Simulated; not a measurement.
# MnSb: convergence and level of theory in optics

How far do the settings move the optical read-outs of MnSb? The cell comes from an older database entry, whose edges can differ from later determinations, mostly by under a per cent.

Method: DFT, PBE, plane-wave PAW, default files, scalar-relativistic, independent-particle optical response without local fields.

The database entry behind the starting cell differs from later determinations by our own check (a about 0.5 % long), so it need not match the best structure at ambient conditions.

## (1) Set-up

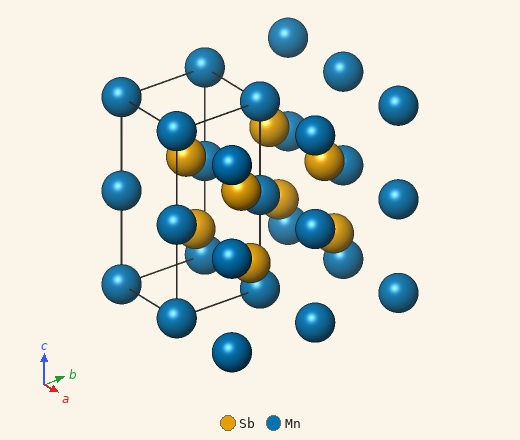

The starting structure, seen slightly off an axis (antimony orange, manganese blue). 2×2×1 cells are drawn. Some periodic images of atoms are drawn too.

## (2) Spectrum

The spectrum is a sum over vertical transitions between filled and empty bands at the fixed density, so many empty bands are needed.

Input file input.yaml:

```yaml
crystal:
  lattice:
    - [4.15, 0.0, 0.0]
    - [-2.075, 3.5940054257, 0.0]
    - [0.0, 0.0, 5.78]
  atoms:
    - { symbol: Sb, position: [0.6666666667, 0.3333333333, 0.75] }
    - { symbol: Sb, position: [0.3333333333, 0.6666666667, 0.25] }
    - { symbol: Mn, position: [0.0, 0.0, 0.5], spin: 4.0 }
    - { symbol: Mn, position: [0.0, 0.0, 0.0], spin: 4.0 }
magnetization:
  spin_polarized: true
kpoints:
  mp_grid: { grid: [8, 8, 5] }
scf:
  occupations: { method: fermi_dirac, width: 0.05 }
hamiltonian:
  xc: pbe
  pseudopotentials: { kind: paw }
output:
  optics:
    e_range: [0, 20]
    de: 0.05
    sigma: 0.1
    drude_damping: 0.05
    nscf_kmesh: { grid: [9, 9, 6] }
    bands: { spectra_wanted_up_to: 20 }
```

Launch:

```console
$ dft run input.yaml --threads 4 --pin off --max-ram 8192MiB --backend cpu --events-out ev --progress --plain --runs-dir out
```

Numbers of over 12 decimals in the logs are rounded to 6 here.

The log of the run:

```text
[...]
Crystal: 4 atoms, lattice volume = 86.209 Å³
Basis set: ecut = 420 eV, 1657 PW (Γ)
Bands: 41, of which v1, the nominal top of the filled ones, is band 30 counted from 1 (29 counted from 0)
[...]
Space group: P63/mmc (ITA 194), of the structure as read, at distance tolerance 4.4e-5 Å
[...]
k-points: 30 of 320
[...]
SCF 1 converged in 16 iterations: F = -20766.642806 eV  dr2 = 1.03e-12
[...]
SCF converged after 16 iterations
Magnetization: 6.7658 μB (33.3829 up, 26.6171 down)
[...]
Free energy (F): -20766.642806 eV
[...]
Fermi energy:    12.054441 eV
[...]
(head of the table of spectra)
# intraband_term = drude
# n_periodic_directions = 3
# eps1_interband_at_0(xx yy zz xy xz yz) = 116.501307 116.501307 94.694627 0.000000 0.000000 0.000000
# eps1_interband_at_0_completed(xx yy zz) = 116.580687 116.580687 94.774362
# k_sum = mesh_cells
# eps2_relative_error = 0.0020
# drude_weight_relative_error = 0.0066
# eps1_interband_at_0_relative_error = 0.0249
# f_sum_interband_n_eff(xx yy zz) = 35.160500 35.160500 34.704381
# f_sum_interband_n_eff_momentum_only(xx yy zz) = 17.530848 17.530848 17.541900
# fermi_ev = 12.067666
# fermi_mp_grid = 9 9 6
# fermi_mp_shift = 0 0 0
# occupation_method = fermi_dirac
# smearing_width_ev = 5e-2
# drude_damping_ev = 5e-2
# drude_plasma_energy_squared_ev2(xx yy zz xy xz yz) = 22.373073 22.373073 27.495420 0.000000 0.000000 0.000000
# drude_plasma_energy_ev(xx yy zz) = 4.730018 4.730018 5.243608
# f_sum_intraband_n_eff(xx yy zz) = 1.398832 1.398832 1.719097
# f_sum_n_eff(xx yy zz) = 36.559332 36.559332 36.423478 of n_electrons = 60.000000
```

Wall time 5.4 min (4 threads of Intel Xeon at 2.50GHz (Skylake/Cascade Lake), shared host); peak memory 2.5 GiB; 20 min of CPU time.

Read-outs, printed or worked out from the files:

* magnetization: 6.766 μB
* absolute magnetization: 7.617 μB
* site moments: -0.1216, -0.1216, 3.454, 3.454 μB
* main peak of the optical conductivity above 1 eV, first axis: 4.240 eV
* centre of weight of the strongest loss peak in the window: 16.33 eV
* Drude plasma energy, first axis: 4.730 eV
* bands summed: 85
* spectra valid up to: 30.95 eV
* program's estimate of the k-sum error in Im epsilon: 0.2 %
* electrons in the f-sum: 36.56

The Im ε has structure finer than the step of the table below, so its rows give means over 2 eV, whole bins alone (the curve runs from 0.3 to 20 eV). Peaks (eV: height): E ∥ z 1.6: 21.4, 4.5: 14.2.

Table of Im ε by photon energy; means over each step:

| photon energy (eV) | E ∥ x or y | E ∥ z |
| --- | --- | --- |
| 2 | 18.3 | 15.4 |
| 4 | 11.1 | 12.1 |
| 6 | 5.05 | 5.05 |
| 8 | 3.79 | 3.11 |
| 10 | 1.71 | 1.86 |
| 12 | 0.947 | 1.10 |
| 14 | 0.596 | 0.711 |
| 16 | 0.456 | 0.470 |
| 18 | 0.335 | 0.348 |

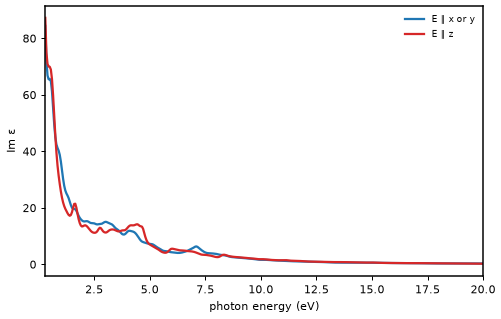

Im ε against photon energy.

## (3) Functional LDA

The cell stays as it is, so only the potential changes with the functional.

This step: DFT, LDA, plane-wave PAW, default files, scalar-relativistic, independent-particle optical response without local fields.

Edit input.yaml of step 2 so:

```diff
@@ -17,3 +17,3 @@
 hamiltonian:
-  xc: pbe
+  xc: lda
   pseudopotentials: { kind: paw }
```

The log of the run:

```text
[...]
Crystal: 4 atoms, lattice volume = 86.209 Å³
Basis set: ecut = 420 eV, 1657 PW (Γ)
Bands: 41, of which v1, the nominal top of the filled ones, is band 30 counted from 1 (29 counted from 0)
[...]
k-points: 30 of 320
[...]
SCF 1 converged in 16 iterations: F = -20353.223541 eV  dr2 = 5.20e-13
[...]
SCF converged after 16 iterations
Magnetization: 6.5469 μB (33.2734 up, 26.7266 down)
[...]
Free energy (F): -20353.223541 eV
[...]
Fermi energy:    11.650768 eV
[...]
(head of the table of spectra)
# intraband_term = drude
# n_periodic_directions = 3
[...]
# eps1_interband_at_0_completed(xx yy zz) = 129.270559 129.270559 83.199459
# k_sum = mesh_cells
# eps2_relative_error = 0.0019
# drude_weight_relative_error = 0.0102
# eps1_interband_at_0_relative_error = 0.0137
# f_sum_interband_n_eff(xx yy zz) = 35.371775 35.371775 34.927201
# f_sum_interband_n_eff_momentum_only(xx yy zz) = 17.667208 17.667208 17.678204
# fermi_ev = 11.662104
# fermi_mp_grid = 9 9 6
# fermi_mp_shift = 0 0 0
# occupation_method = fermi_dirac
# smearing_width_ev = 5e-2
# drude_damping_ev = 5e-2
[...]
# drude_plasma_energy_ev(xx yy zz) = 4.651934 4.651934 5.147915
# f_sum_intraband_n_eff(xx yy zz) = 1.353029 1.353029 1.656925
# f_sum_n_eff(xx yy zz) = 36.724804 36.724804 36.584126 of n_electrons = 60.000000
```

Run time: 5.5 min. Hardware: 4 threads; peak memory 2.5 GiB.

This step gave:

| Item | Value |
| --- | --- |
| magnetization | 6.547 μB |
| absolute magnetization | 7.238 μB |
| site moments | -0.1038, -0.1038, 3.309, 3.309 μB |
| main peak of the optical conductivity above 1 eV, first axis | 3.875 eV |
| centre of weight of the strongest loss peak in the window | 16.32 eV |
| Drude plasma energy, first axis | 4.652 eV |
| spectra valid up to | 30.94 eV |
| program's estimate of the k-sum error in Im epsilon | 0.19 % |
| electrons in the f-sum | 36.72 |

The runs together, line E ∥ x or y. Table of Im ε, E ∥ x or y by photon energy; read off at these points:

| photon energy (eV) | base run | functional LDA |
| --- | --- | --- |
| 2 | 15.3 | 16.2 |
| 4 | 11.6 | 12.1 |
| 6 | 4.25 | 4.04 |
| 8 | 3.67 | 3.55 |
| 10 | 1.58 | 1.68 |
| 12 | 0.911 | 0.914 |
| 14 | 0.580 | 0.594 |
| 16 | 0.444 | 0.456 |
| 18 | 0.309 | 0.317 |
| 20 | 0.273 | 0.268 |

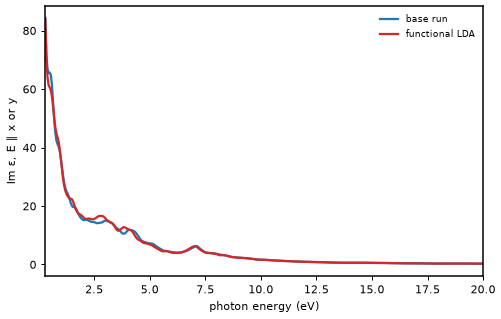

Im ε, E ∥ x or y against photon energy.

The conductivity's main peak above 1 eV goes from 4.24 to 3.88 eV, the Drude plasma energy along the first axis goes from 4.73 to 4.65 eV and the centre of weight of the strongest loss peak stays at 16.3 eV, at about the same cost.

## (4) Functional r2SCAN

The geometry of step 2 again, with the functional and the cutoff changed.

One rung up from the GGA: a meta-GGA.

This step: DFT, r2SCAN, plane-wave PAW, default files, scalar-relativistic, independent-particle optical response without local fields.

Edit input.yaml of step 3 so:

```diff
@@ -17,3 +17,3 @@
 hamiltonian:
-  xc: lda
+  xc: r2scan
   pseudopotentials: { kind: paw }
```

Total energies of two functionals don't compare. The cutoff isn't typed and follows the default for these files.

The log of the run:

```text
[...]
Crystal: 4 atoms, lattice volume = 86.209 Å³
Basis set: ecut = 500 eV, 2175 PW (Γ), exchange–correlation on 128×128×180 points (64 copies of the dense FFT grid, shifted against one another)
Bands: 41, of which v1, the nominal top of the filled ones, is band 30 counted from 1 (29 counted from 0)
[...]
k-points: 30 of 320
[...]
SCF 1 converged in 23 iterations: F = -20807.198797 eV  dr2 = 1.48e-12
[...]
SCF converged after 23 iterations
Magnetization: 7.3775 μB (33.6888 up, 26.3112 down)
[...]
Free energy (F): -20807.198797 eV
[...]
Fermi energy:    12.194650 eV
[...]
(head of the table of spectra)
# intraband_term = drude
# n_periodic_directions = 3
[...]
# eps1_interband_at_0_completed(xx yy zz) = 122.838587 122.838587 143.595905
# k_sum = mesh_cells
# eps2_relative_error = 0.0014
# drude_weight_relative_error = 0.0027
# eps1_interband_at_0_relative_error = 0.0048
# f_sum_interband_n_eff(xx yy zz) = 37.237839 37.237839 36.874483
# f_sum_interband_n_eff_momentum_only(xx yy zz) = 16.601101 16.601101 16.607784
# fermi_ev = 12.180572
# fermi_mp_grid = 9 9 6
# fermi_mp_shift = 0 0 0
# occupation_method = fermi_dirac
# smearing_width_ev = 5e-2
# drude_damping_ev = 5e-2
[...]
# drude_plasma_energy_ev(xx yy zz) = 4.866995 4.866995 5.216266
# f_sum_intraband_n_eff(xx yy zz) = 1.481023 1.481023 1.701216
# f_sum_n_eff(xx yy zz) = 38.718862 38.718862 38.575700 of n_electrons = 60.000000
```

Wall time 14 min (4 threads); peak memory 3.1 GiB; 56 min of CPU time.

This step gave:

```
magnetization                                                : 7.378 μB
absolute magnetization                                       : 8.600 μB
site moments                                                 : -0.1719, -0.1719, 3.860, 3.860 μB
main peak of the optical conductivity above 1 eV, first axis : 5.049 eV
centre of weight of the strongest loss peak in the window    : 16.69 eV
Drude plasma energy, first axis                              : 4.867 eV
bands summed                                                 : 86
spectra valid up to                                          : 32.33 eV
program's estimate of the k-sum error in Im epsilon          : 0.14 %
electrons in the f-sum                                       : 38.72
```

The Im ε, E ∥ x or y has structure finer than the step of the table below, so its rows give means over 1 eV, whole bins alone (the curve runs from 0.3 to 20 eV). Peaks (eV: height): functional r2SCAN 3.7: 10.6.

The runs together, line E ∥ x or y. The Im ε, E ∥ x or y by photon energy; means over each step:

| photon energy (eV) | base run | functional r2SCAN |
| --- | --- | --- |
| 1 | 37.6 | 37.6 |
| 2 | 16.4 | 14.9 |
| 3 | 14.2 | 10.2 |
| 4 | 11.3 | 9.82 |
| 5 | 7.16 | 9.06 |
| 6 | 4.37 | 5.67 |
| 7 | 5.24 | 4.09 |
| 8 | 3.59 | 4.36 |
| 9 | 2.37 | 3.00 |
| 10 | 1.66 | 1.97 |
| 11 | 1.23 | 1.41 |
| 12 | 0.929 | 1.08 |
| 13 | 0.725 | 0.807 |
| 14 | 0.582 | 0.628 |
| 15 | 0.542 | 0.502 |
| 16 | 0.451 | 0.473 |
| 17 | 0.389 | 0.407 |
| 18 | 0.318 | 0.358 |
| 19 | 0.321 | 0.303 |

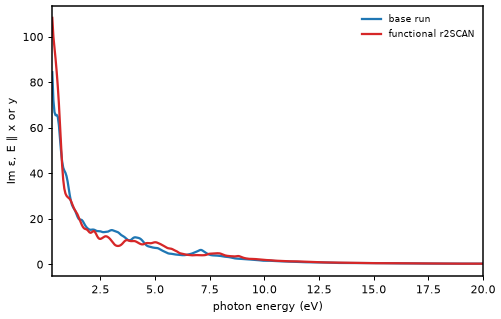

Im ε, E ∥ x or y against photon energy.

The conductivity's main peak above 1 eV goes from 4.24 to 5.05 eV, the Drude plasma energy along the first axis goes from 4.73 to 4.87 eV and the centre of weight of the strongest loss peak goes from 16.3 to 16.7 eV, at 2.7 times the base run's time.

(Part 1 of 2 ends here.)

[Logs are printed without paths, hosts, clocks, repeated set-up lines and the standing remarks that a program may print on its own settings, such as how far it seeks lower states.]

[Hosts, paths, dates, database ids (printed as entryN), source tags and the programs' standing remarks are cut or masked in the printed files.]
